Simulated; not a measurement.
# Charge state +1 of H_i (bond centre, by F) in KF (Fm-3m)

Wanted: the geometry of H_i (bond centre, by F) at charge +1 in KF (Fm-3m), and the states that it brings. We take a cell of 54 host atoms with 1 H put in.

Calculated with an electronic-structure code; plane-wave PAW DFT, PBEsol; relaxation and single points of a defect supercell at fixed charge in a uniform background.

## (1) The starting structure

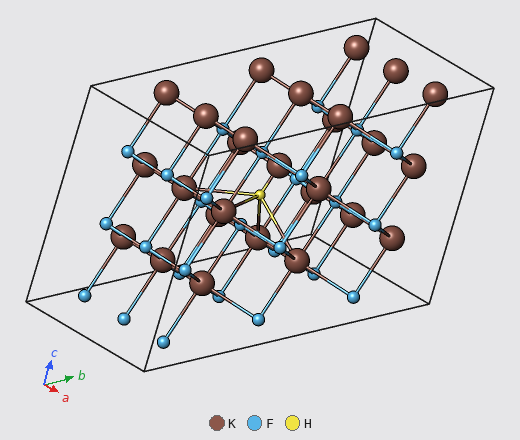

Start, viewed slightly off an axis; potassium brown, fluorine blue, hydrogen yellow.

The cell holds 55 atoms: 27 K, 27 F and 1 H. Its edges and angles: a = 11.262 Å, b = 11.262 Å, c = 11.262 Å, α = 60.0°, β = 60.0°, γ = 60.0°. It derives from KF (space group Fm-3m). Nearest the centre at fractional (0.417, 0.583, 0.583): H55 at 0.00 Å, F28 at 1.33 Å, K35 at 1.33 Å, K29 at 2.97 Å, K33 at 2.97 Å, K47 at 2.97 Å, K51 at 2.97 Å, F16 at 2.97 Å. The cell carries charge +1.

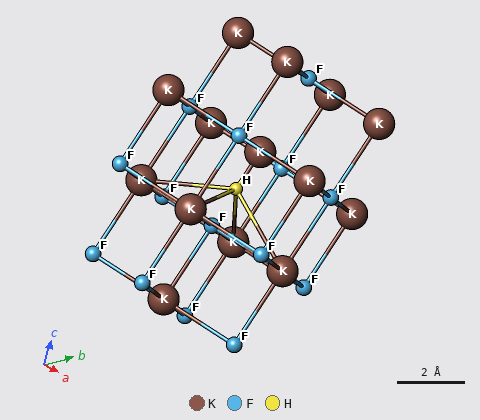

The atoms within 5 Å of the centre.

The host's dielectric constants go in as inputs: 2.02 for the electrons alone, 6.21 with the ions, from a response run on this crystal (DFPT, PBEsol) at that run's own cell.

The cell's shortest repeat is 11.3 Å.

## (2) Relaxing the atoms, PBEsol

Each atom starts 0.05 Å or so off its site in a random direction: a symmetric start keeps its symmetry, and would miss off-centre moves and Jahn–Teller distortions. Forces are taken at one point at (¼, ¼, ¼). The cell holds 1 electron fewer than the neutral one, with a uniform background that keeps it neutral on the whole.

Contents of qp1.relax/input.yaml:

```yaml
crystal:
  lattice:
    - [0.0, 7.9632402, 7.9632402]
    - [7.9632402, 0.0, 7.9632402]
    - [7.9632402, 7.9632402, 0.0]
  atoms:
    - { symbol: K, position: [0.0, 0.0, 0.0] }
    - { symbol: F, position: [0.16666667, 0.16666667, 0.16666667] }
    - { symbol: K, position: [0.0, 0.0, 0.33333333] }
    - { symbol: F, position: [0.16666667, 0.16666667, 0.5] }
    - { symbol: K, position: [0.0, 0.0, 0.66666667] }
    - { symbol: F, position: [0.16666667, 0.16666667, 0.83333333] }
    - { symbol: K, position: [0.0, 0.33333333, 0.0] }
    - { symbol: F, position: [0.16666667, 0.5, 0.16666667] }
    - { symbol: K, position: [0.0, 0.33333333, 0.33333333] }
    - { symbol: F, position: [0.16666667, 0.5, 0.5] }
    - { symbol: K, position: [0.0, 0.33333333, 0.66666667] }
    - { symbol: F, position: [0.16666667, 0.5, 0.83333333] }
    - { symbol: K, position: [0.0, 0.66666667, 0.0] }
    - { symbol: F, position: [0.16666667, 0.83333333, 0.16666667] }
    - { symbol: K, position: [0.0, 0.66666667, 0.33333333] }
    - { symbol: F, position: [0.16666667, 0.83333333, 0.5] }
    - { symbol: K, position: [0.0, 0.66666667, 0.66666667] }
    - { symbol: F, position: [0.16666667, 0.83333333, 0.83333333] }
    - { symbol: K, position: [0.33333333, 0.0, 0.0] }
    - { symbol: F, position: [0.5, 0.16666667, 0.16666667] }
    - { symbol: K, position: [0.33333333, 0.0, 0.33333333] }
    - { symbol: F, position: [0.5, 0.16666667, 0.5] }
    - { symbol: K, position: [0.33333333, 0.0, 0.66666667] }
    - { symbol: F, position: [0.5, 0.16666667, 0.83333333] }
    - { symbol: K, position: [0.33333333, 0.33333333, 0.0] }
    - { symbol: F, position: [0.5, 0.5, 0.16666667] }
    - { symbol: K, position: [0.33333333, 0.33333333, 0.33333333] }
    - { symbol: F, position: [0.5, 0.5, 0.5] }
    - { symbol: K, position: [0.33333333, 0.33333333, 0.66666667] }
    - { symbol: F, position: [0.5, 0.5, 0.83333333] }
    - { symbol: K, position: [0.33333333, 0.66666667, 0.0] }
    - { symbol: F, position: [0.5, 0.83333333, 0.16666667] }
    - { symbol: K, position: [0.33333333, 0.66666667, 0.33333333] }
    - { symbol: F, position: [0.5, 0.83333333, 0.5] }
    - { symbol: K, position: [0.33333333, 0.66666667, 0.66666667] }
    - { symbol: F, position: [0.5, 0.83333333, 0.83333333] }
    - { symbol: K, position: [0.66666667, 0.0, 0.0] }
    - { symbol: F, position: [0.83333333, 0.16666667, 0.16666667] }
    - { symbol: K, position: [0.66666667, 0.0, 0.33333333] }
    - { symbol: F, position: [0.83333333, 0.16666667, 0.5] }
    - { symbol: K, position: [0.66666667, 0.0, 0.66666667] }
    - { symbol: F, position: [0.83333333, 0.16666667, 0.83333333] }
    - { symbol: K, position: [0.66666667, 0.33333333, 0.0] }
    - { symbol: F, position: [0.83333333, 0.5, 0.16666667] }
    - { symbol: K, position: [0.66666667, 0.33333333, 0.33333333] }
    - { symbol: F, position: [0.83333333, 0.5, 0.5] }
    - { symbol: K, position: [0.66666667, 0.33333333, 0.66666667] }
    - { symbol: F, position: [0.83333333, 0.5, 0.83333333] }
    - { symbol: K, position: [0.66666667, 0.66666667, 0.0] }
    - { symbol: F, position: [0.83333333, 0.83333333, 0.16666667] }
    - { symbol: K, position: [0.66666667, 0.66666667, 0.33333333] }
    - { symbol: F, position: [0.83333333, 0.83333333, 0.5] }
    - { symbol: K, position: [0.66666667, 0.66666667, 0.66666667] }
    - { symbol: F, position: [0.83333333, 0.83333333, 0.83333333] }
    - { symbol: H, position: [0.416667, 0.583333, 0.583333] }
  host:
    repeats: [3, 3, 3]
    atoms:
      - { symbol: K, position: [0.0, 0.0, 0.0] }
      - { symbol: F, position: [0.5, 0.5, 0.5] }
total_charge: 1
basis:
  ecutwfc: 420
  xc_grid: 2
hamiltonian:
  xc: pbesol
  pseudopotentials: { kind: paw, paw: { folder: soft_1 }, xc_functional: pbe }
kpoints:
  mp_grid: { grid: [1, 1, 1], shift: [0.25, 0.25, 0.25] }
scf:
  occupations: { method: fixed }
  max_iter: 60
output:
  forces: true
  charged_corrections:
    epsilon: 2.02
    static_epsilon: 6.21
    defect_position: [0.416667, 0.583333, 0.583333]
relax:
  f_tol: 0.02
  max_steps: 80
  random_displacement: { amplitude: 0.05, seed: 2666 }
checkpoint:
  write: "../qp1.relax.run"
  compress: false
  write_wavefunctions: true
  write_every: 100000
```

On the command line:

```
dft run input.yaml --threads 4 --pin off --max-ram 7536MiB --backend cpu --events-out ev --progress --plain --runs-dir out
```

Numbers of over 12 decimals in the logs are rounded to 6 here.

Output:

```text
[... repeated set-up lines and file paths are left out, and long positions are rounded to six places ...]
Engine: dft, x86_64-unknown-linux-gnu
Pseudopotentials: kind: paw
Pseudopotential: K, paw, valence charge 9, recommended cutoff 420 eV (normal), soft_1/K.paw
Pseudopotential: F, paw, valence charge 7, recommended cutoff 420 eV (normal), soft_1/F.paw
Pseudopotential: H, paw, valence charge 1, recommended cutoff 420 eV (normal), soft_1/H.paw
Functional definition: PBEsol
  exchange = pbesol_x
  correlation = pbesol_c
Crystal: 55 atoms, lattice volume = 1009.949 Å³
Basis set: ecut = 420 eV, 19795 PW (Γ), exchange–correlation on 160×160×160 points (8 copies of the dense FFT grid, shifted against one another)
Bands: 271, of which v1, the nominal top of the filled ones, is band 216 counted from 1 (215 counted from 0)
Symmetry: 1 space group operations
k-points: 1
Non-local potential: K, projectors of the file, l = 0: 3, l = 1: 2, l = 2: 2
Non-local potential: F, projectors of the file, l = 0: 2, l = 1: 2, l = 2: 1
Non-local potential: H, projectors of the file, l = 0: 2, l = 1: 1
PAW form: soft (Blöchl's): semilocal exchange-correlation on the pseudo side does not see the compensation charge
PAW frozen core: K, regenerated for the run's functional, and the local potential with it (the file was generated under x = pbe(κ = 0.804, μ = 0.219515), c = pbe(β = 0.066725))
PAW frozen core: F, regenerated for the run's functional, and the local potential with it (the file was generated under x = pbe(κ = 0.804, μ = 0.219515), c = pbe(β = 0.066725))
PAW one-centre angular grid: K, 110 points (default); XC on 64 Gauss nodes
PAW one-centre angular grid: F, 110 points (default); XC on 64 Gauss nodes
PAW one-centre angular grid: H, 110 points (default); XC on 64 Gauss nodes
Initial density: superposition of atomic densities (chi_scale 0.1, normalization cell, long waves kept (reshape's long-wave potential 0.05 eV rms))
Initial wavefunctions: pseudopotential atomic-orbital guess
Functional: x = pbesol(κ = 0.804, μ = 0.123457), c = pbesol(β = 0.046)
SCF iter   1: F=—  HF=-62720.244887 eV  |F-HF|=—  |Δ(HF+E_count)|=         —  Δρ=2.06e-1  dr2=3.74e2  ethr=3.10e-3  ⟨swp⟩=6.0  Hψ=1156  notcnv=0  defer=53
preconditioner: auto → Resta (q_TF=auto, 2.368 Å⁻¹)  ε∞=3.2  [insulator: Δε(μ)=2.474 eV  Ē_g=15.315 eV  n_scr=258 (ndim 8)  ℏωp=22.7 eV  f_vac=0.000  ε∞_Penn≈3.2]
SCF iter   2: F=—  HF=-62646.295945 eV  |F-HF|=—  |Δ(HF+E_count)|=    7.39e1  Δρ=1.03e-1  dr2=5.92e1  ethr=3.10e-3  ⟨swp⟩=5.0  Hψ=793  notcnv=0  defer=53
SCF iter   3: F=—  HF=-62632.075390 eV  |F-HF|=—  |Δ(HF+E_count)|=    1.42e1  Δρ=2.44e-2  dr2=6.12e0  ethr=3.10e-3  ⟨swp⟩=3.0  Hψ=483  notcnv=0  defer=52
SCF iter   4: F=—  HF=-62631.256866 eV  |F-HF|=—  |Δ(HF+E_count)|=   8.19e-1  Δρ=8.29e-3  dr2=6.83e-1  ethr=1.42e-3  ⟨swp⟩=3.0  Hψ=512  notcnv=0  defer=53
SCF iter   5: F=—  HF=-62631.291340 eV  |F-HF|=—  |Δ(HF+E_count)|=   3.45e-2  Δρ=2.22e-3  dr2=4.24e-2  ethr=1.58e-4  ⟨swp⟩=3.0  Hψ=373  notcnv=0  defer=53
SCF iter   6: F=—  HF=-62631.301748 eV  |F-HF|=—  |Δ(HF+E_count)|=   1.04e-2  Δρ=1.30e-3  dr2=1.24e-2  ethr=9.82e-6  ⟨swp⟩=3.0  Hψ=414  notcnv=0  defer=53
SCF iter   7: F=—  HF=-62631.300656 eV  |F-HF|=—  |Δ(HF+E_count)|=   1.09e-3  Δρ=4.16e-4  dr2=1.96e-3  ethr=2.86e-6  ⟨swp⟩=3.0  Hψ=561  notcnv=0  defer=53
SCF iter   8: F=—  HF=-62631.302695 eV  |F-HF|=—  |Δ(HF+E_count)|=   2.04e-3  Δρ=7.08e-5  dr2=7.55e-5  ethr=4.54e-7  ⟨swp⟩=2.0  Hψ=412  notcnv=0  defer=53
SCF iter   9: F=-62631.302725 eV  HF=-62631.302727 eV  |F-HF|=2.09e-6  |Δ(HF+E_count)|=   3.22e-5  Δρ=2.60e-5  dr2=6.50e-6  ethr=2.31e-9  ⟨swp⟩=4.0  Hψ=867  notcnv=0
SCF 1 converged in 9 iterations: F = -62631.302725 eV  dr2 = 6.50e-6
  greatest PAW one-centre occupation: 0.987 electrons in one spin orbital (limit 2), on the K atom at site 32 (counted from 0), in its partial waves of l = 0
relax step   1: F+E_penalty+E_count = -62631.30272468 eV  Δ(F+E_penalty+E_count) = +0.000e0 eV  max|allowed force component| = 9.350e0 eV/Å  Δτ_max = 0.0000 Å  (9 SCF iters, dr2 threshold 1.00e-5 eV, accepted)
[... the SCF cycles and remarks between the steps are left out from here to the last step ...]
relax step   2: F+E_penalty+E_count = -62633.36656881 eV  Δ(F+E_penalty+E_count) = -2.064e0 eV  max|allowed force component| = 7.090e0 eV/Å  Δτ_max = 0.1944 Å  (6 SCF iters, dr2 threshold 1.00e-4 eV, accepted)
relax step   3: F+E_penalty+E_count = -62634.30899876 eV  Δ(F+E_penalty+E_count) = -9.424e-1 eV  max|allowed force component| = 3.988e0 eV/Å  Δτ_max = 0.1473 Å  (6 SCF iters, dr2 threshold 1.00e-4 eV, accepted)
relax step   4: F+E_penalty+E_count = -62634.61124252 eV  Δ(F+E_penalty+E_count) = -3.022e-1 eV  max|allowed force component| = 4.820e0 eV/Å  Δτ_max = 0.1850 Å  (6 SCF iters, dr2 threshold 1.00e-4 eV, accepted)
relax step   5: F+E_penalty+E_count = -62634.82766867 eV  Δ(F+E_penalty+E_count) = -2.164e-1 eV  max|allowed force component| = 6.917e-1 eV/Å  Δτ_max = 0.1947 Å  (5 SCF iters, dr2 threshold 1.00e-4 eV, accepted)
relax step   6: F+E_penalty+E_count = -62634.84772382 eV  Δ(F+E_penalty+E_count) = -2.006e-2 eV  max|allowed force component| = 1.768e-1 eV/Å  Δτ_max = 0.1064 Å  (5 SCF iters, dr2 threshold 2.99e-5 eV, accepted)
relax step   7: F+E_penalty+E_count = -62634.88522781 eV  Δ(F+E_penalty+E_count) = -3.750e-2 eV  max|allowed force component| = 5.079e-1 eV/Å  Δτ_max = 0.2000 Å  (7 SCF iters, dr2 threshold 1.95e-6 eV, accepted)
relax step   8: F+E_penalty+E_count = -62634.93093293 eV  Δ(F+E_penalty+E_count) = -4.571e-2 eV  max|allowed force component| = 1.324e0 eV/Å  Δτ_max = 0.1956 Å  (6 SCF iters, dr2 threshold 1.69e-5 eV, accepted)
relax step   9: F+E_penalty+E_count = -62635.07470412 eV  Δ(F+E_penalty+E_count) = -1.438e-1 eV  max|allowed force component| = 1.242e0 eV/Å  Δτ_max = 0.1947 Å  (6 SCF iters, dr2 threshold 1.00e-4 eV, accepted)
relax step  10: F+E_penalty+E_count = -62635.37216657 eV  Δ(F+E_penalty+E_count) = -2.975e-1 eV  max|allowed force component| = 7.997e-1 eV/Å  Δτ_max = 0.1980 Å  (6 SCF iters, dr2 threshold 1.00e-4 eV, accepted)
relax step  11: F+E_penalty+E_count = -62635.71774247 eV  Δ(F+E_penalty+E_count) = -3.456e-1 eV  max|allowed force component| = 9.555e-1 eV/Å  Δτ_max = 0.1948 Å  (6 SCF iters, dr2 threshold 1.00e-4 eV, accepted)
relax step  12: F+E_penalty+E_count = -62635.90167580 eV  Δ(F+E_penalty+E_count) = -1.839e-1 eV  max|allowed force component| = 6.576e-1 eV/Å  Δτ_max = 0.2000 Å  (7 SCF iters, dr2 threshold 1.00e-4 eV, accepted)
relax step  13: F+E_penalty+E_count = -62635.90590682 eV  Δ(F+E_penalty+E_count) = -4.231e-3 eV  max|allowed force component| = 3.225e-1 eV/Å  Δτ_max = 0.0844 Å  (6 SCF iters, dr2 threshold 1.00e-4 eV, accepted)
relax step  14: F+E_penalty+E_count = -62635.93464934 eV  Δ(F+E_penalty+E_count) = -2.874e-2 eV  max|allowed force component| = 1.515e-2 eV/Å  Δτ_max = 0.0582 Å  (6 SCF iters, dr2 threshold 2.50e-5 eV, accepted)
iter 1 solved again at ethr=2.10e-9 eV; its pass at ethr=3.10e-3 eV (dr2=9.08e-6 eV) is discarded
SCF iter   1: F=—  HF=-62635.934630 eV  |F-HF|=—  |Δ(HF+E_count)|=         —  Δρ=3.86e-5  dr2=9.09e-6  ethr=2.10e-9  ⟨swp⟩=1.0  Hψ=654  notcnv=0  defer=51
SCF iter   2: F=—  HF=-62635.934654 eV  |F-HF|=—  |Δ(HF+E_count)|=   2.37e-5  Δρ=1.02e-5  dr2=9.74e-7  ethr=2.10e-9  ⟨swp⟩=3.0  Hψ=413  notcnv=0  defer=51
SCF iter   3: F=—  HF=-62635.934654 eV  |F-HF|=—  |Δ(HF+E_count)|=   1.77e-7  Δρ=4.33e-6  dr2=3.37e-7  ethr=2.25e-10  ⟨swp⟩=2.0  Hψ=403  notcnv=0  defer=51
SCF iter   4: F=-62635.934654 eV  HF=-62635.934654 eV  |F-HF|=3.21e-8  |Δ(HF+E_count)|=   3.90e-7  Δρ=3.13e-6  dr2=6.22e-8  ethr=2.31e-11  ⟨swp⟩=3.0  Hψ=975  notcnv=0
SCF 15 converged in 4 iterations: F = -62635.934654 eV  dr2 = 6.22e-8
relax step  15: F+E_penalty+E_count = -62635.93465434 eV  Δ(F+E_penalty+E_count) = -4.999e-6 eV  max|allowed force component| = 1.585e-2 eV/Å  Δτ_max = 0.0000 Å  (4 SCF iters, accepted)
NSCF: frozen V_eff on 1 k-points
the band table was solved once a step of the walk had ended and its energy, with any forces and stress, was formed, with the checks that follow a solve (1172 applications of the Hamiltonian). They found nothing against the state; [...]
SCF converged after 4 iterations
Free energy (F): -62635.934654 eV
Harris-Foulkes:  -62635.934654 eV  (|F-HF|=3.21e-8)
Internal energy: -62635.934654 eV  (E = F + TS)
E sigma→0 (E₀):  -62635.934654 eV
Fermi energy:    1.572475 eV
--- Per-component energies (eV) ---
  E_band       = -3335.593998
  E_kinetic    = 12242.999177
  E_local      = -30050.753396  (includes V_loc(G=0)·N_el)
  E_nonlocal   = 2724.220164
  E_hartree    = 10813.143170
  E_xc         = -5693.276054
  E_vxc        = -7120.445056  (∫ρ·V_xc dr)
  E_paw        = -25916.119418  (= ΣΔE_a)
  E_vpaw       = -2757.937315  (= ΣTr[D̂ρ^β])
  E_aug_tail   = 0.017949  (compensation charges beyond the density's cutoff)
  E_ewald      = -26760.225102
  E_core_change = 4.058855  (= ΣΔE_core)
  E_smearing   = -0.000000  (= −TS)
  E_closure    = 0.000000  (closes the sum)
  E_deformation_potential = 13.085268  (in the stress; not in F)
  Σ components = -62635.934654   (vs F -62635.934654, Δ=0.00e0)
--- Forces (eV/Å), atoms counted from 1 ---
  atom   1  K      0.00235014     0.00075792    -0.00148557
  atom   2  F     -0.00054164     0.00151879     0.00057803
  [... 9 atoms left out ...]
  atom  12  F     -0.01584807    -0.00084191     0.01505962
  [... 15 atoms left out ...]
  atom  28  F      0.01421877    -0.00135632    -0.01540891
  atom  29  K      0.00264856     0.00016186     0.00227222
  atom  30  F      0.00145901     0.00161509     0.00142582
  [... 2 atoms left out ...]
  atom  33  K      0.00101542    -0.00184016     0.00040887
  atom  34  F     -0.00024065     0.00005338    -0.00114730
  atom  35  K     -0.00156956    -0.00081013     0.00042149
  [... 11 atoms left out ...]
  atom  47  K      0.00004773     0.00247523    -0.00068964
  [... 3 atoms left out ...]
  atom  51  K     -0.00031927    -0.00009033     0.00023426
  [... 3 atoms left out ...]
  atom  55  H      0.00734087     0.00214166    -0.00446525
  max |Σ_I F_I| component: 6.90e-5 eV/Å
--- Charged-cell corrections in eV (Makov–Payne, q = +1.000 e, ε = 6.210) ---
  F (periodic)     = -62635.934654  (uncorrected; the corrections below are reported, never added to it)
  E_corr1          = +0.333762  (monopole, q²α_M/2εL)
  F Makov-Payne    = -62635.600893  (F + E_corr1; no measured alignment; for a localised charge, not one spread in a band: unchecked)
  no potential alignment in this run, which stands beside a crystal: run the host's input off dft write-host-input, and read the two finished runs by dft place-levels (neither reads a slab, a wire or a sheet, whose cell leaves a vacuum)
--- Band table (eV) ---
  k-point 0: bands = ["-24.4784", "-24.4607", "-24.4483", "-24.4427", [... 263 left out ...] "12.0973", "12.1190", "12.1931", "12.3052"]
--- Relaxed structure (15 steps of the walk, 15 accepted, 0 SCFs on fresh bases) ---
  F+E_penalty+E_count = -62635.93465434 eV   max|allowed force component| = 1.585e-2 eV/Å
  atoms:
    - { symbol: K, position: [-0.004855, 0.002685, 0.003858] }
    - { symbol: F, position: [0.168726, 0.175441, 0.157883] }
    [... 9 atoms left out ...]
    - { symbol: F, position: [0.233675, 0.502609, 0.765375] }
    [... 15 atoms left out ...]
    - { symbol: F, position: [0.438492, 0.502597, 0.560587] }
    - { symbol: K, position: [0.334818, 0.292940, 0.664280] }
    - { symbol: F, position: [0.498955, 0.510946, 0.828380] }
    [... 2 atoms left out ...]
    - { symbol: K, position: [0.326371, 0.671813, 0.334391] }
    - { symbol: F, position: [0.510141, 0.843021, 0.488922] }
    - { symbol: K, position: [0.334802, 0.712187, 0.664332] }
    [... 11 atoms left out ...]
    - { symbol: K, position: [0.664674, 0.333562, 0.672661] }
    [... 3 atoms left out ...]
    - { symbol: K, position: [0.671631, 0.674590, 0.327429] }
    [... 3 atoms left out ...]
    - { symbol: H, position: [0.336145, 0.502600, 0.662858] }
```

Run time: 3.2 min. Hardware: 4 threads of Intel Xeon Platinum 8259CL at 2.50GHz (Skylake/Cascade Lake), shared host; peak memory 1.9 GiB; 10 min of CPU time.

The steps of the relaxation:

```csv
step,energy less that of the first step (eV),largest force component (eV/Å)
1,0.0000,9.3504
2,-2.0638,7.0904
3,-3.0063,3.9884
4,-3.3085,4.8204
5,-3.5249,0.6917
6,-3.5450,0.1768
7,-3.5825,0.5079
8,-3.6282,1.3241
9,-3.7720,1.2421
10,-4.0694,0.7997
11,-4.4150,0.9555
12,-4.5990,0.6576
13,-4.6032,0.3225
14,-4.6319,0.0152
15,-4.6319,0.0158
```

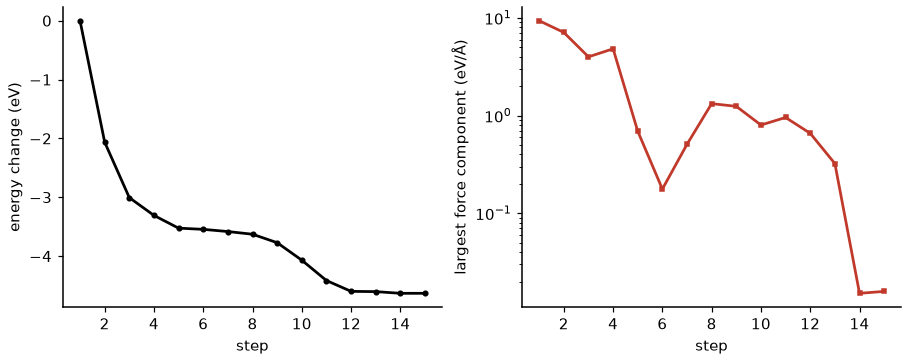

Energy and largest force along the relaxation.

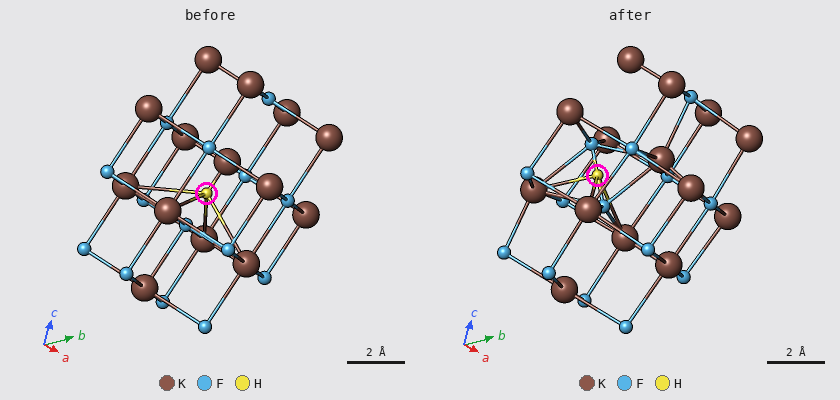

Before and after: the atoms that start within 5 Å of the centre. H55, which moves most, is ringed if it is among them.

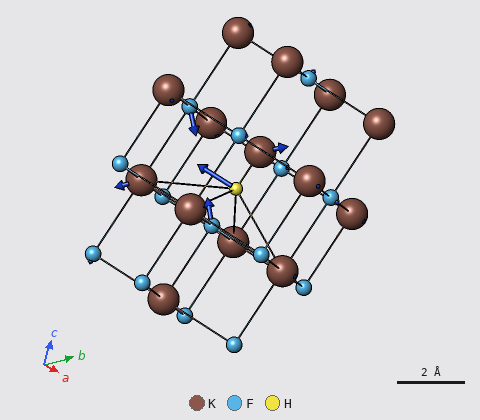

Displacements in the relaxation from the typed sites near the centre, scaled, the mean shift taken out; the longest in the cell stands for 1.29 Å.

The atoms that moved most (Å, from the sites as typed, ahead of the random displacement, the mean shift of all atoms taken out):

```csv
atom,dx,dy,dz,length
H55,-0.012,0.000,-1.293,1.293
F12,-0.523,0.000,0.545,0.755
F28,0.501,0.000,-0.478,0.692
K35,0.342,0.001,0.365,0.500
K29,-0.343,0.000,-0.319,0.468
F34,-0.013,0.000,0.149,0.150
F22,-0.126,0.000,0.037,0.132
F18,0.126,0.000,0.009,0.126
```

The largest force component ends at 0.0158 eV/Å, within the tolerance of 0.02 eV/Å. The energy fell by 4.63 eV, counted from the randomly displaced start.

Neighbours of H55 at the end:

```csv
atom,distance (Å)
F28,1.152
F12,1.154
K29,2.361
K35,2.361
K33,3.237
K47,3.237
K17,3.250
K25,3.251
F10,3.254
F24,3.255
F16,3.256
F30,3.257
```

Among the atoms that came to bonding distance: F12–H55 1.15 Å (from 2.97).

(Continued in part 2 of 2.)

[Logs are printed without paths, hosts, clocks, repeated set-up lines and the standing remarks that a program may print on its own settings, such as how far it seeks lower states.]

[Hosts, paths, dates, database ids (printed as entryN), source tags and the programs' standing remarks are cut or masked in the printed files.]

[A defect's name tells the site on which it was built; relaxed atoms can leave that site.]

[For some hosts the program warned that the k-mesh of the response run may be too coarse for force constants and the static dielectric constant; such warnings are not shown here.]
